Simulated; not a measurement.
## Single-point calculation of C$_{10}$H$_{10}$Cl$_{4}$N$_{2}$Sn

- system: C$_{10}$H$_{10}$Cl$_{4}$N$_{2}$Sn (cis-Sn(py)2Cl4)
- method: RKS PBE0-D4/def2-TZVP

The geometry comes from this level: PBE-D4/def2-SVP.

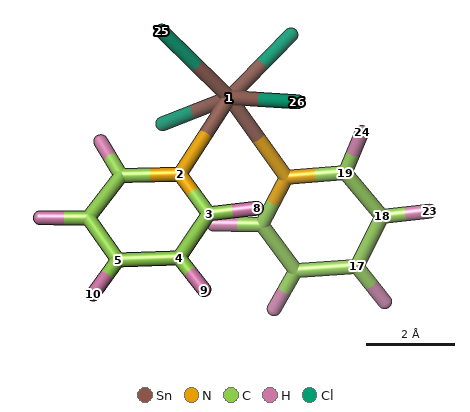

Figure 1. The structure as given in the input (stick view, seen at a tilt; atoms are numbered from 1 in the order of the input). Sticks mark near contacts. Bond lengths as drawn: Cl–Sn 2.40 to 2.45 Å, C–C 1.40 Å, C–H 1.10 Å, C–N 1.35 Å and N–Sn 2.38 Å.

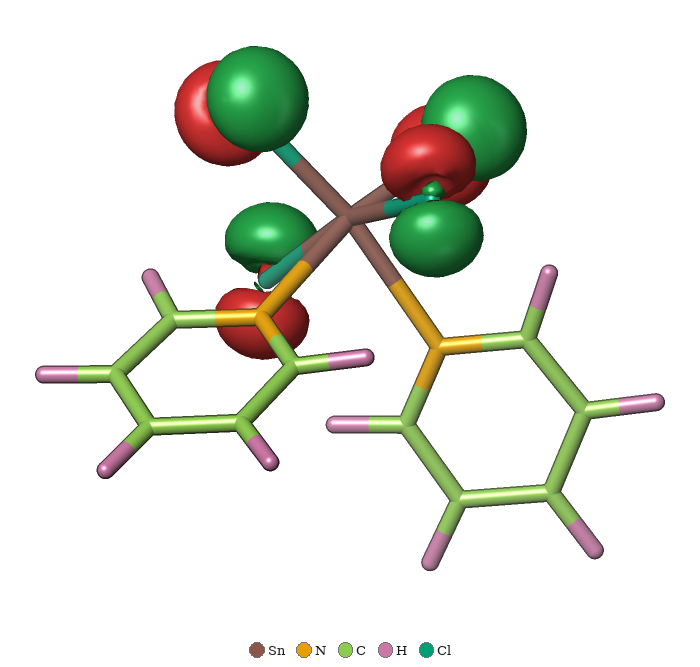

Figure 2. The HOMO−1 at ±0.15 Å⁻³ᐟ² (green and red are the two phases), seen at a tilt. Its energy is −7.88 eV.

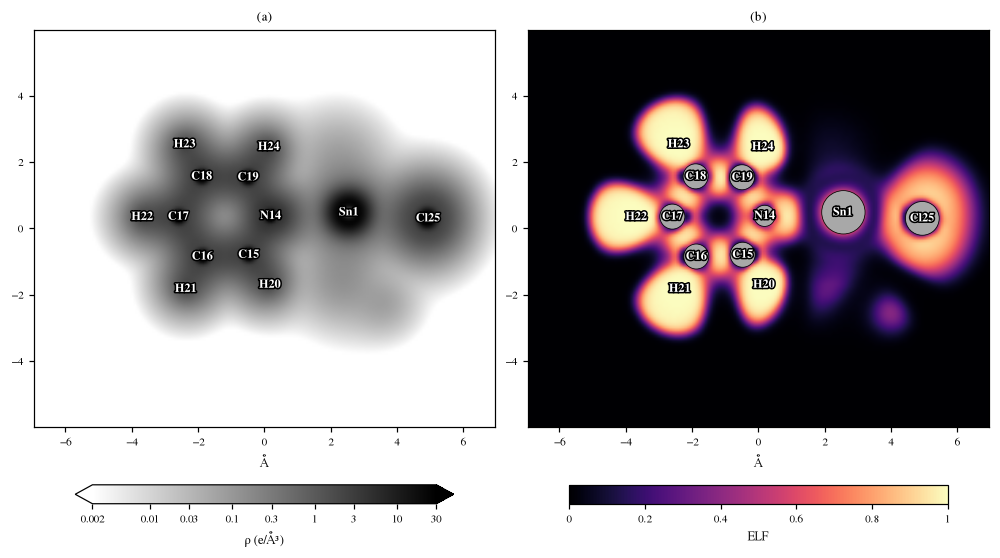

Figure 3. (a) electron density; (b) electron localisation function on the plane of atoms C17, C16 and H21. Grey discs, where drawn, cover atomic cores. The section cuts through Sn, N, C, H and Cl sites. Sn–N (2.38 Å): ρ at the midpoint is about 0.39 e/Å³; the ELF peaks at about 0.95 in the valence shell of N, 0.7 Å from its nucleus, and drops to about 0.15 between the two atoms. Sn–Cl (2.40 Å): ρ is about 0.55 e/Å³ halfway; the ELF peaks at about 0.85 in the valence shell of Cl, 0.8 Å from its nucleus, and drops to about 0.15 between the two atoms.

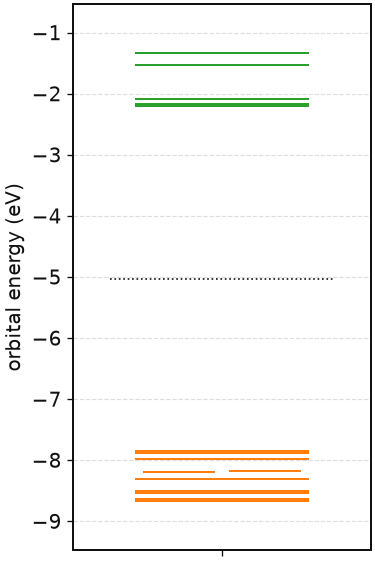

Figure 4. Orbital energies near the frontier; the dotted line parts filled from empty levels, and levels within 0.02 eV of each other stand side by side. Highest filled −7.85 eV, lowest empty −2.21 eV, 5.64 eV apart.

The input that produced these results follows, with the program's output.

### The input
```yaml
crystal:
  periodic: [false, false, false]
  atoms:
    - {symbol: Sn, position_ang: [-1.582162, -0.158067, -1.673878]}
    - {symbol: N, position_ang: [-1.483386, -0.047533, 0.701157]}
    - {symbol: C, position_ang: [-0.797514, 0.917529, 1.341823]}
    - {symbol: C, position_ang: [-0.773868, 0.995513, 2.738965]}
    - {symbol: C, position_ang: [-1.499915, 0.051573, 3.479528]}
    - {symbol: C, position_ang: [-2.224514, -0.937302, 2.797750]}
    - {symbol: C, position_ang: [-2.190536, -0.957455, 1.399055]}
    - {symbol: H, position_ang: [-0.290761, 1.653410, 0.697742]}
    - {symbol: H, position_ang: [-0.199654, 1.793745, 3.231060]}
    - {symbol: H, position_ang: [-1.505865, 0.089794, 4.579599]}
    - {symbol: H, position_ang: [-2.815019, -1.691304, 3.337218]}
    - {symbol: H, position_ang: [-2.726426, -1.711648, 0.801856]}
    - {symbol: Cl, position_ang: [-1.224660, -0.241922, -4.046049]}
    - {symbol: N, position_ang: [0.782332, -0.019664, -1.439404]}
    - {symbol: C, position_ang: [1.468660, -0.853803, -0.636317]}
    - {symbol: C, position_ang: [2.863312, -0.792854, -0.536395]}
    - {symbol: C, position_ang: [3.554446, 0.151928, -1.308374]}
    - {symbol: C, position_ang: [2.827388, 1.002577, -2.153863]}
    - {symbol: C, position_ang: [1.433214, 0.888812, -2.191794]}
    - {symbol: H, position_ang: [0.866910, -1.601926, -0.096525]}
    - {symbol: H, position_ang: [3.392907, -1.486449, 0.132261]}
    - {symbol: H, position_ang: [4.651844, 0.220820, -1.256045]}
    - {symbol: H, position_ang: [3.328219, 1.751386, -2.783539]}
    - {symbol: H, position_ang: [0.801173, 1.531316, -2.824270]}
    - {symbol: Cl, position_ang: [-3.969633, -0.280481, -1.454288]}
    - {symbol: Cl, position_ang: [-1.448153, 2.286455, -1.549764]}
    - {symbol: Cl, position_ang: [-1.238349, -2.554436, -1.287498]}
basis:
  gaussian: {orbitals: def2-TZVP, fitting: {mean_field: def2-universal-jkfit}, initial_orbitals: start.molden}
hamiltonian: {xc: pbe0, dispersion: d4}
scf: {omitted_lower_state_checks: [starts]}
output: {orbitals: {seedname: orbitals}}
```

Run as:
```bash
dft run in.yaml --threads 2 --pin off --events-out ev --progress --plain --max-ram 32768MiB --backend cuda --devices 0, --max-vram 18GiB
```

### Log
```
Functional definition: PBE0
  name "PBE0"
  cite "Adamo & Barone, J. Chem. Phys. 110, 6158 (1999) doi:10.1063/1.478522"
  cite "Perdew, Burke & Ernzerhof, Phys. Rev. Lett. 77, 3865 (1996) doi:10.1103/PhysRevLett.77.3865"
  parent pbe
  parameter a = 0.25
  parameter kappa = 0.804
  parameter beta = 0.06672455060314922
  exchange = (1 - a)*pbe_x(kappa = kappa, mu = beta*pi^2/3) + a*exact_x
  correlation = pbe_c(beta = beta)
these checks for a lower state are left out or cut short: starts
1814 factors; integrals over basis functions are off by at most 4.3e-1 eV
mean field evaluation 1: about -69404.3919 eV, gradient 2.6e2 eV
mean field evaluation 2: about -69414.0866 eV, gradient 1.1e1 eV
mean field evaluation 4: about -69414.3389 eV, gradient 2.7e-1 eV
mean field evaluation 8: about -69414.3394 eV, gradient 1.3e-5 eV
mean field -69414.33937524 eV, -2550.9299213109 hartree, gradient 1.3e-5 eV, S^2 0.000000; 0 other end points of the search recorded, 0 dependent functions left out
reference -69414.33942699 eV, -2550.9299232127 hartree; 87, 87 occupied and 543, 543 virtual orbitals, 1814 factors
Total energy: -69415.49987246 eV, -2550.9725687972 hartree
Checks for a lower state left out: starts
```

### Summary

- outcome: converged
- total energy: −69415.4999 eV
- mean-field energy: −69414.3394 eV
- dispersion energy: −1.1604 eV
- SCF solution under orbital rotations: stable
- HOMO: −7.85 eV
- LUMO: −2.21 eV
- hardware: 2 CPU threads and a GPU, shared host
- wall time: 14 s (CPU time 5.7 s; the host was busy)
- peak memory: 0.98 GiB

Hardware used: one NVIDIA H100 GPU, with 2 threads of AMD EPYC 7R13. The machine and GPU were shared, and the program was a development build.
